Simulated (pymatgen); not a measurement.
# HoSi₂: neutron powder diffraction

HoSi₂ is tetragonal, space group I4₁/amd (No. 141). This is a computed pattern, not a measured one: kinematic neutron intensities for neutrons of 1.5402 Å from 10° to 70°, with the atoms at rest, nuclear scattering alone. Lines under 2 % of the strongest are left out.

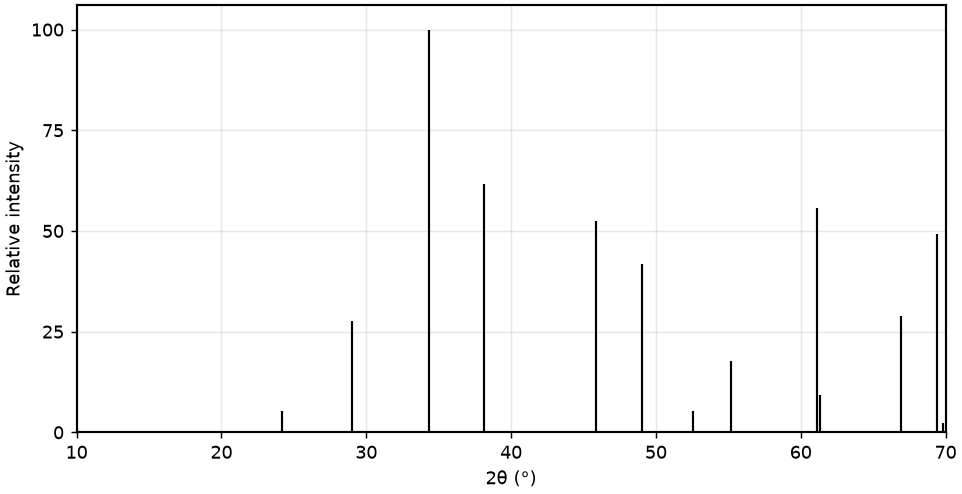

**Which spacing of lattice planes gives the strongest line?** d = λ / (2 sin θ) = 1.5402 / (2 × sin 17.150°) = 2.612 Å; the planes are (112).

**Where would the line at 69.44° stand with neutrons of 1.8 Å?** The spacing stays at 1.352 Å, so sin θ = 1.8 / (2 × 1.352) = 0.6657 and 2θ = 83.5°.

**(200) stands at 45.89° and (004) at 24.19°. What are a and c of this tetragonal cell?** (200) gives a = d√(h² + k²) = 1.975 × 2.000 = 3.95 Å; (004) gives c = 4d = 4 × 3.676 = 14.70 Å.

The run (pymatgen, neutron powder pattern, HoSi2) took 1.5 s on 1 thread of Arm Neoverse V1, shared host.
